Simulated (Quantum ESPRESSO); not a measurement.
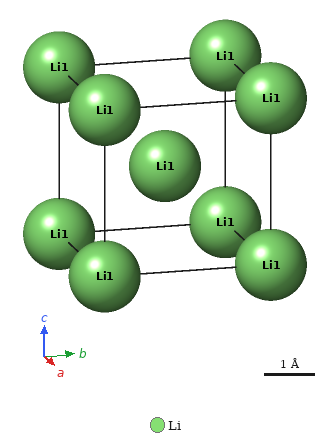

**Figure 1.** The structure (spheres-only view of the cell 2 times as large as that of the calculation, set on its symmetry axes, seen slightly off an axis; atoms are numbered from 1 in the order of the input).

**Single-point calculation of Li**

The run: single-point calculation of Li (1 atom in the cell). Method and program: Kohn-Sham DFT of a periodic cell, PBE, JTH 2.0 PBE, no spin polarisation (Quantum ESPRESSO 7.5).

The structure derives from an entry of the Crystallography Open Database.

**Log**
```
This program is part of the open-source Quantum ESPRESSO suite
     for quantum simulation of materials; please cite
         "P. Giannozzi et al., J. Phys.:Condens. Matter 21 395502 (2009);
         "P. Giannozzi et al., J. Phys.:Condens. Matter 29 465901 (2017);
         "P. Giannozzi et al., J. Chem. Phys. 152 154105 (2020);
          URL
     in publications or presentations arising from this work. More details at

     file Li.GGA_PBE-JTH.UPF: wavefunction(s)  1S 2S 0S 2P 0P renormalized
     Message from routine setup:
     using ibrav=0 with symmetry is DISCOURAGED, use correct ibrav instead

     G-vector sticks info
     --------------------
     sticks:   dense  smooth     PW     G-vecs:    dense   smooth      PW
     Sum        1051     535    173                21913     7803    1433

     Using Slab Decomposition

     bravais-lattice index     =            0
     lattice parameter (alat)  =       5.7431  a.u.
     unit-cell volume          =     145.8237 (a.u.)^3
     number of atoms/cell      =            1
     number of atomic types    =            1
     number of electrons       =         3.00
     number of Kohn-Sham states=            6
     kinetic-energy cutoff     =      54.0000  Ry
     charge density cutoff     =     432.0000  Ry
     scf convergence threshold =      2.0E-10
     mixing beta               =       0.5000
     number of iterations used =            8  plain     mixing
     Exchange-correlation= SLA PW PBX PBC
                           (   1   4   3   4   0   0   0)

     celldm(1)=   5.743148  celldm(2)=   0.000000  celldm(3)=   0.000000
     celldm(4)=   0.000000  celldm(5)=   0.000000  celldm(6)=   0.000000

     crystal axes: (cart. coord. in units of alat)
               a(1) = (  -0.577350   0.577350   0.577350 )
               a(2) = (   0.577350  -0.577350   0.577350 )
               a(3) = (   0.577350   0.577350  -0.577350 )

     reciprocal axes: (cart. coord. in units 2 pi/alat)
               b(1) = ( -0.000000  0.866025  0.866025 )
               b(2) = (  0.866025 -0.000000  0.866025 )
               b(3) = (  0.866025  0.866025  0.000000 )

     PseudoPot. # 1 for Li read from file:
     Li.GGA_PBE-JTH.UPF
     Pseudo is Projector augmented-wave + core cor, Zval =  3.0
     Generated using ATOMPAW code
     Shape of augmentation charge: BESSEL
     Using radial grid of  865 points,  5 beta functions with:
                l(1) =   0
                l(2) =   0
                l(3) =   0
                l(4) =   1
                l(5) =   1
     Q(r) pseudized with 0 coefficients

     atomic species   valence    mass     pseudopotential
     Li                3.00     6.94000     Li( 1.00)

     48 Sym. Ops., with inversion, found

   Cartesian axes

     site n.     atom                  positions (alat units)
         1        Li     tau(   1) = (   0.0000000   0.0000000   0.0000000  )

     number of k points=    56  Fermi-Dirac smearing, width (Ry)=  0.0037
                       cart. coord. in units 2pi/alat
        k(    1) = (   0.0000000   0.0000000   0.0000000), wk =   0.0015026
        k(    2) = (   0.0787296   0.0787296   0.0000000), wk =   0.0180316
        k(    3) = (   0.1574592   0.1574592   0.0000000), wk =   0.0180316
        k(    4) = (   0.2361887   0.2361887   0.0000000), wk =   0.0180316
        k(    5) = (   0.3149183   0.3149183   0.0000000), wk =   0.0180316
        k(    6) = (   0.3936479   0.3936479   0.0000000), wk =   0.0180316
        k(    7) = (   0.1574592   0.0787296   0.0787296), wk =   0.0360631
        k(    8) = (   0.2361887   0.1574592   0.0787296), wk =   0.0721262
        k(    9) = (   0.3149183   0.2361887   0.0787296), wk =   0.0721262
        k(   10) = (   0.3936479   0.3149183   0.0787296), wk =   0.0721262
        k(   11) = (   0.4723775   0.3936479   0.0787296), wk =   0.0360631
        k(   12) = (   0.3149183   0.1574592   0.1574592), wk =   0.0360631
        k(   13) = (   0.3936479   0.2361887   0.1574592), wk =   0.0721262
        k(   14) = (   0.4723775   0.3149183   0.1574592), wk =   0.0721262
        k(   15) = (   0.4723775   0.2361887   0.2361887), wk =   0.0360631
        k(   16) = (   0.5511071   0.3149183   0.2361887), wk =   0.0360631
        k(   17) = (   0.1574592   0.1574592   0.1574592), wk =   0.0120210
        k(   18) = (   0.2361887   0.2361887   0.1574592), wk =   0.0360631
        k(   19) = (   0.3149183   0.3149183   0.1574592), wk =   0.0360631
        k(   20) = (   0.3936479   0.3936479   0.1574592), wk =   0.0360631
        k(   21) = (  -0.0000000  -0.0000000   0.1574592), wk =   0.0090158
        k(   22) = (   0.3149183   0.2361887   0.2361887), wk =   0.0360631
        k(   23) = (   0.3936479   0.3149183   0.2361887), wk =   0.0721262
        k(   24) = (   0.4723775   0.3936479   0.2361887), wk =   0.0360631
        k(   25) = (   0.0000000  -0.0787296   0.2361887), wk =   0.0360631
        k(   26) = (   0.4723775   0.3149183   0.3149183), wk =   0.0360631
        k(   27) = (  -0.0000000  -0.1574592   0.3149183), wk =   0.0360631
        k(   28) = (   0.0787296  -0.0787296   0.3149183), wk =   0.0360631
        k(   29) = (  -0.0000000  -0.2361887   0.3936479), wk =   0.0360631
        k(   30) = (   0.0787296  -0.1574592   0.3936479), wk =   0.0721262
        k(   31) = (  -0.0000000  -0.3149183   0.4723775), wk =   0.0360631
        k(   32) = (   0.0787296  -0.2361887   0.4723775), wk =   0.0721262
        k(   33) = (   0.1574592  -0.1574592   0.4723775), wk =   0.0360631
        k(   34) = (  -0.7872958  -0.3149183  -0.3149183), wk =   0.0360631
        k(   35) = (  -0.7085662  -0.2361887  -0.3149183), wk =   0.0721262
        k(   36) = (  -0.6298367  -0.2361887  -0.2361887), wk =   0.0120210
        k(   37) = (   0.3149183   0.3149183   0.3149183), wk =   0.0120210
        k(   38) = (   0.3936479   0.3936479   0.3149183), wk =   0.0360631
        k(   39) = (   0.0000000   0.0000000   0.3149183), wk =   0.0090158
        k(   40) = (   0.4723775   0.3936479   0.3936479), wk =   0.0120210
        k(   41) = (  -0.0000000  -0.0787296   0.3936479), wk =   0.0360631
        k(   42) = (  -0.0000000  -0.1574592   0.4723775), wk =   0.0360631
        k(   43) = (   0.0787296  -0.0787296   0.4723775), wk =   0.0360631
        k(   44) = (  -0.0000000  -0.2361887   0.5511071), wk =   0.0360631
        k(   45) = (   0.0787296  -0.1574592   0.5511071), wk =   0.0721262
        k(   46) = (  -0.7872958  -0.2361887  -0.2361887), wk =   0.0360631
        k(   47) = (  -0.7085662  -0.1574592  -0.2361887), wk =   0.0360631
        k(   48) = (  -0.0000000  -0.0000000   0.4723775), wk =   0.0090158
        k(   49) = (  -0.0000000  -0.0787296   0.5511071), wk =   0.0360631
        k(   50) = (  -0.0000000  -0.1574592   0.6298367), wk =   0.0360631
        k(   51) = (   0.0787296  -0.0787296   0.6298367), wk =   0.0360631
        k(   52) = (  -0.7872958  -0.1574592  -0.1574592), wk =   0.0360631
        k(   53) = (  -0.0000000  -0.0000000   0.6298367), wk =   0.0090158
        k(   54) = (  -0.0000000  -0.0787296   0.7085662), wk =   0.0360631
        k(   55) = (  -0.7872958  -0.0787296  -0.0787296), wk =   0.0120210
        k(   56) = (  -0.0000000  -0.0000000   0.7872958), wk =   0.0090158

     Dense  grid:    21913 G-vectors     FFT dimensions: (  40,  40,  40)

     Smooth grid:     7803 G-vectors     FFT dimensions: (  27,  27,  27)

     Initial potential from superposition of free atoms

     starting charge       2.9954, renormalised to       3.0000
     Starting wfcs are    9 randomized atomic wfcs

     Self-consistent Calculation

     iteration #  1     ecut=    54.00 Ry     beta= 0.50
     Davidson diagonalization with overlap
     ethr =  1.00E-02,  avg # of iterations =  5.3

     Threshold (ethr) on eigenvalues was too large:
     Diagonalizing with lowered threshold

     Davidson diagonalization with overlap
     ethr =  5.76E-05,  avg # of iterations =  4.5

     total energy              =     -15.04395049 Ry
     estimated scf accuracy    <       0.00176986 Ry

     iteration #  2     ecut=    54.00 Ry     beta= 0.50
     Davidson diagonalization with overlap
     ethr =  5.90E-05,  avg # of iterations =  2.1

     total energy              =     -15.04339211 Ry
     estimated scf accuracy    <       0.00003508 Ry

     iteration #  3     ecut=    54.00 Ry     beta= 0.50
     Davidson diagonalization with overlap
     ethr =  1.17E-06,  avg # of iterations =  4.1

     total energy              =     -15.04380875 Ry
     estimated scf accuracy    <       0.00007436 Ry

     iteration #  4     ecut=    54.00 Ry     beta= 0.50
     Davidson diagonalization with overlap
     ethr =  1.17E-06,  avg # of iterations =  3.2

     total energy              =     -15.04403017 Ry
     estimated scf accuracy    <       0.00000778 Ry

     iteration #  5     ecut=    54.00 Ry     beta= 0.50
     Davidson diagonalization with overlap
     ethr =  2.59E-07,  avg # of iterations =  2.0

     total energy              =     -15.04403424 Ry
     estimated scf accuracy    <       0.00000033 Ry

     iteration #  6     ecut=    54.00 Ry     beta= 0.50
     Davidson diagonalization with overlap
     ethr =  1.10E-08,  avg # of iterations =  3.0

     total energy              =     -15.04403551 Ry
     estimated scf accuracy    <          9.7E-09 Ry

     iteration #  7     ecut=    54.00 Ry     beta= 0.50
     Davidson diagonalization with overlap
     ethr =  3.24E-10,  avg # of iterations =  2.9

     total energy              =     -15.04403553 Ry
     estimated scf accuracy    <          7.9E-10 Ry

     iteration #  8     ecut=    54.00 Ry     beta= 0.50
     Davidson diagonalization with overlap
     ethr =  2.64E-11,  avg # of iterations =  2.0

     End of self-consistent calculation

          k = 0.0000 0.0000 0.0000 (   959 PWs)   bands (ev):

   -45.8076  -2.6793  14.7571  14.7571  14.7571  19.4899

          k = 0.0787 0.0787 0.0000 (   963 PWs)   bands (ev):

   -45.8064  -2.5262  13.7517  14.0829  14.5043  17.7722

          k = 0.1575 0.1575 0.0000 (   973 PWs)   bands (ev):

   -45.8033  -2.0668  11.2174  12.9000  13.8500  16.4086

          k = 0.2362 0.2362 0.0000 (   989 PWs)   bands (ev):

   -45.7992  -1.3043   8.4584  11.8630  13.0977  15.2096

          k = 0.3149 0.3149 0.0000 (   981 PWs)   bands (ev):

   -45.7953  -0.2690   6.0042  11.1363  12.5040  14.4075

          k = 0.3936 0.3936 0.0000 (   985 PWs)   bands (ev):

   -45.7930   0.8273   4.1826  10.7659  12.1868  14.0059

          k = 0.1575 0.0787 0.0787 (   977 PWs)   bands (ev):

   -45.8043  -2.2198  12.5392  12.6121  13.7279  17.0756

          k = 0.2362 0.1575 0.0787 (   979 PWs)   bands (ev):

   -45.8006  -1.6069   9.8569  11.4812  12.7973  16.7612

          k = 0.3149 0.2362 0.0787 (   977 PWs)   bands (ev):

   -45.7966  -0.6972   7.2301  10.6314  12.0104  16.1384

          k = 0.3936 0.3149 0.0787 (   982 PWs)   bands (ev):

   -45.7936   0.4363   5.0245  10.1058  11.5041  15.6763

          k = 0.4724 0.3936 0.0787 (   987 PWs)   bands (ev):

   -45.7925   1.2168   3.8816   9.9285  11.3311  15.5134

          k = 0.3149 0.1575 0.1575 (   979 PWs)   bands (ev):

   -45.7971  -0.8403   8.2716   9.4975  11.9802  16.9856

          k = 0.3936 0.2362 0.1575 (   980 PWs)   bands (ev):

   -45.7939   0.2134   6.1073   8.5570  11.4119  17.1424

          k = 0.4724 0.3149 0.1575 (   982 PWs)   bands (ev):

   -45.7920   1.3823   4.2791   8.1627  11.1144  17.1226

          k = 0.4724 0.2362 0.2362 (   978 PWs)   bands (ev):

   -45.7918   1.3975   4.7776   7.1944  11.0758  17.9672

          k = 0.5511 0.3149 0.2362 (   972 PWs)   bands (ev):

   -45.7909   2.4081   3.6439   6.8037  10.9611  18.3431

          k = 0.1575 0.1575 0.1575 (   977 PWs)   bands (ev):

   -45.8016  -1.7607  11.2835  11.2835  11.7007  17.7026

          k = 0.2362 0.2362 0.1575 (   973 PWs)   bands (ev):

   -45.7979  -0.9958   8.5830  10.2161  10.8554  17.9676

          k = 0.3149 0.3149 0.1575 (   979 PWs)   bands (ev):

   -45.7946   0.0526   6.1328   9.4755  10.2884  17.8250

          k = 0.3936 0.3936 0.1575 (   983 PWs)   bands (ev):

   -45.7926   1.1993   4.2682   9.0995   9.9990  17.6342

          k =-0.0000-0.0000 0.1575 (   971 PWs)   bands (ev):

   -45.8053  -2.3725  13.3108  13.3108  14.1473  16.4989

          k = 0.3149 0.2362 0.2362 (   983 PWs)   bands (ev):

   -45.7950  -0.0794   7.1383   8.2861  10.1496  19.0353

          k = 0.3936 0.3149 0.2362 (   978 PWs)   bands (ev):

   -45.7927   1.1001   5.1663   7.4950   9.7633  19.4550

          k = 0.4724 0.3936 0.2362 (   971 PWs)   bands (ev):

   -45.7919   2.0141   3.9330   7.2773   9.6351  19.5083

          k = 0.0000-0.0787 0.2362 (   983 PWs)   bands (ev):

   -45.8023  -1.9111  11.2060  12.0447  13.6682  15.4469

          k = 0.4724 0.3149 0.3149 (   968 PWs)   bands (ev):

   -45.7916   2.3859   3.9975   6.3543   9.5364  20.5681

          k =-0.0000-0.1575 0.3149 (   983 PWs)   bands (ev):

   -45.7982  -1.1447   8.5343  10.9688  13.0102  15.5449

          k = 0.0787-0.0787 0.3149 (   985 PWs)   bands (ev):

   -45.7988  -1.2933   9.6871  10.3120  13.2952  14.6419

          k =-0.0000-0.2362 0.3936 (   981 PWs)   bands (ev):

   -45.7944  -0.1013   6.0989  10.2234  12.4506  15.7129

          k = 0.0787-0.1575 0.3936 (   976 PWs)   bands (ev):

   -45.7949  -0.3741   7.3444   9.2913  12.7810  14.8570

          k =-0.0000-0.3149 0.4724 (   978 PWs)   bands (ev):

   -45.7921   1.0153   4.2662   9.8452  12.1483  15.3215

          k = 0.0787-0.2362 0.4724 (   975 PWs)   bands (ev):

   -45.7919   0.7831   5.1803   8.7376  12.3463  15.4180

          k = 0.1575-0.1575 0.4724 (   974 PWs)   bands (ev):

   -45.7919   0.6909   5.9305   7.7948  12.6499  14.9550

          k =-0.7873-0.3149-0.3149 (   977 PWs)   bands (ev):

   -45.7909   1.6114   4.0054   8.5540  12.1897  15.6676

          k =-0.7086-0.2362-0.3149 (   983 PWs)   bands (ev):

   -45.7902   1.9212   4.3088   7.2005  12.4810  15.5878

          k =-0.6298-0.2362-0.2362 (   967 PWs)   bands (ev):

   -45.7894   3.1921   3.1921   6.5902  12.5274  16.5523

          k = 0.3149 0.3149 0.3149 (   968 PWs)   bands (ev):

   -45.7930   0.9872   6.3680   6.3680   9.2866  20.7152

          k = 0.3936 0.3936 0.3149 (   966 PWs)   bands (ev):

   -45.7918   2.2721   4.4999   5.9799   8.9828  21.4879

          k = 0.0000 0.0000 0.3149 (   976 PWs)   bands (ev):

   -45.7993  -1.4434  10.7184  10.7184  13.2723  13.2777

          k = 0.4724 0.3936 0.3936 (   964 PWs)   bands (ev):

   -45.7915   3.6053   3.6053   5.1258   8.7890  22.3419

          k =-0.0000-0.0787 0.3936 (   975 PWs)   bands (ev):

   -45.7955  -0.6658   8.7151   9.6163  12.5327  13.2814

          k =-0.0000-0.1575 0.4724 (   983 PWs)   bands (ev):

   -45.7920   0.3998   6.3887   8.8587  12.1289  14.0331

          k = 0.0787-0.0787 0.4724 (   978 PWs)   bands (ev):

   -45.7920   0.2700   7.3896   8.2830  12.3501  12.9709

          k =-0.0000-0.2362 0.5511 (   980 PWs)   bands (ev):

   -45.7899   1.5754   4.5335   8.4754  11.9023  15.0810

          k = 0.0787-0.1575 0.5511 (   976 PWs)   bands (ev):

   -45.7893   1.4679   5.4917   7.5930  12.3092  13.6087

          k =-0.7873-0.2362-0.2362 (   971 PWs)   bands (ev):

   -45.7883   2.3970   4.2698   7.3928  12.2221  14.5561

          k =-0.7086-0.1575-0.2362 (   974 PWs)   bands (ev):

   -45.7877   2.7603   4.3527   6.6559  13.3193  13.4352

          k =-0.0000-0.0000 0.4724 (   980 PWs)   bands (ev):

   -45.7921   0.1305   8.5028   8.5028  10.8517  12.7808

          k =-0.0000-0.0787 0.5511 (   979 PWs)   bands (ev):

   -45.7889   1.2281   6.8419   7.7398  10.7291  12.8077

          k =-0.0000-0.1575 0.6298 (   968 PWs)   bands (ev):

   -45.7869   2.4931   5.0203   7.3543  11.0354  13.4897

          k = 0.0787-0.0787 0.6298 (   970 PWs)   bands (ev):

   -45.7864   2.4684   5.8283   6.8580  10.7783  12.6697

          k =-0.7873-0.1575-0.1575 (   969 PWs)   bands (ev):

   -45.7855   3.5604   4.6651   6.5696  11.2436  12.6584

          k =-0.0000-0.0000 0.6298 (   976 PWs)   bands (ev):

   -45.7860   2.3668   6.9742   6.9742   9.2377  12.2473

          k =-0.0000-0.0787 0.7086 (   983 PWs)   bands (ev):

   -45.7843   3.7289   5.7232   6.5876   9.5283  11.4107

          k =-0.7873-0.0787-0.0787 (   982 PWs)   bands (ev):

   -45.7835   5.0421   5.0421   6.1959   9.9864   9.9864

          k =-0.0000-0.0000 0.7873 (   984 PWs)   bands (ev):

   -45.7827   5.1550   6.2005   6.2005   8.4307   9.4057

     the Fermi energy is     0.8238 ev

!    total energy              =     -15.04403553 Ry
     total all-electron energy =       -15.044036 Ry
     estimated scf accuracy    <          4.7E-11 Ry
     smearing contrib. (-TS)   =      -0.00027159 Ry
     internal energy E=F+TS    =     -15.04376394 Ry

     The total energy is F=E-TS. E is the sum of the following terms:
     one-electron contribution =     -10.75597216 Ry
     hartree contribution      =       3.05031380 Ry
     xc contribution           =      -3.04628127 Ry
     ewald contribution        =      -4.93893217 Ry
     one-center paw contrib.   =       0.64710786 Ry

     convergence has been achieved in   8 iterations

     Forces acting on atoms (cartesian axes, Ry/au):

     atom    1 type  1   force =     0.00000000    0.00000000    0.00000000

     Total force =     0.000000     Total SCF correction =     0.000000

     Computing stress (Cartesian axis) and pressure

          total   stress  (Ry/bohr**3)                   (kbar)     P=       -9.33
  -0.00006339  -0.00000000  -0.00000000           -9.33       -0.00       -0.00
  -0.00000000  -0.00006339  -0.00000000           -0.00       -9.33       -0.00
  -0.00000000  -0.00000000  -0.00006339           -0.00       -0.00       -9.33

=------------------------------------------------------------------------------=
   JOB DONE.
=------------------------------------------------------------------------------=
```

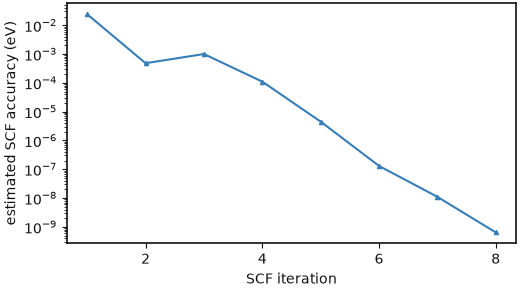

**Figure 2.** Convergence of the self-consistent field: estimated SCF accuracy against the iteration. The field takes 8 iterations in all.

This output came from the following input.

**Input file**
```
&CONTROL
  calculation = 'scf'
  prefix = 'pwscf'
  outdir = './tmp'
  pseudo_dir = './pseudo'
  tprnfor = .true.
  tstress = .true.
  disk_io = 'nowf'
/
&SYSTEM
  ibrav = 0
  nat = 1
  ntyp = 1
  ecutwfc = 54
  ecutrho = 432
  nbnd = 6
  occupations = 'smearing'
  smearing = 'fd'
  degauss = 0.00367493
/
&ELECTRONS
  conv_thr = 2d-10
  electron_maxstep = 120
  mixing_beta = 0.5
/
ATOMIC_SPECIES
Li     6.9400 Li.GGA_PBE-JTH.UPF
CELL_PARAMETERS angstrom
  -1.7546500000    1.7546500000    1.7546500000
   1.7546500000   -1.7546500000    1.7546500000
   1.7546500000    1.7546500000   -1.7546500000
ATOMIC_POSITIONS crystal
Li     0.0000000000    0.0000000000    0.0000000000
K_POINTS automatic
11 11 11 0 0 0
```

Launched with:
```bash
OMP_NUM_THREADS=1 pw.x -in pw.in > pw.out
```

**Key numbers**

```csv
quantity,value
outcome,converged
space group (tolerance 0.01 Å),Im-3m (229)
electrons treated,3
free energy,−204.6845 eV
Fermi energy,0.824 eV
gap on the k-point mesh,none (metallic)
pressure,−0.93 GPa
largest force (length of the vector),under 0.001 eV/Å
hardware,"1 thread of Arm Neoverse V1, 24 GiB of memory available, shared host"
wall time,6.2 s
peak memory,0.05 GiB
```
